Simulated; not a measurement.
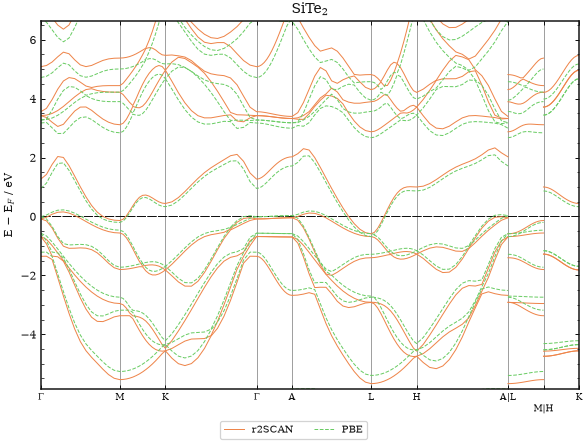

Band structures of SiTe₂, space group P-3m1 (No. 164), 3 atoms in the cell, by two methods on the same cell. Each is counted from its own Fermi level.

Question: How do the methods compare?

Answer: Both give a metal. The 5 bands that come within 1 eV of the Fermi level differ by 0.14 eV on average and by 0.32 eV at most (at Γ).

Settings. r2SCAN: DFT r2SCAN, scalar-relativistic, plane waves, PAW, no spin polarisation, 12×12×8 k mesh, 500 eV cutoff, Gaussian smearing of 0.1 eV. PBE: DFT PBE, scalar-relativistic, plane waves, PAW, no spin polarisation, 12×12×8 k mesh, 420 eV cutoff, Gaussian smearing of 0.1 eV.

Cost: of two timed runs behind this, the shorter took 85 s of wall time and the longer 2.5 min, on one thread of AMD EPYC (Zen 3) or Intel Xeon Platinum 8259CL (Skylake/Cascade Lake). Shared hosts; development build.
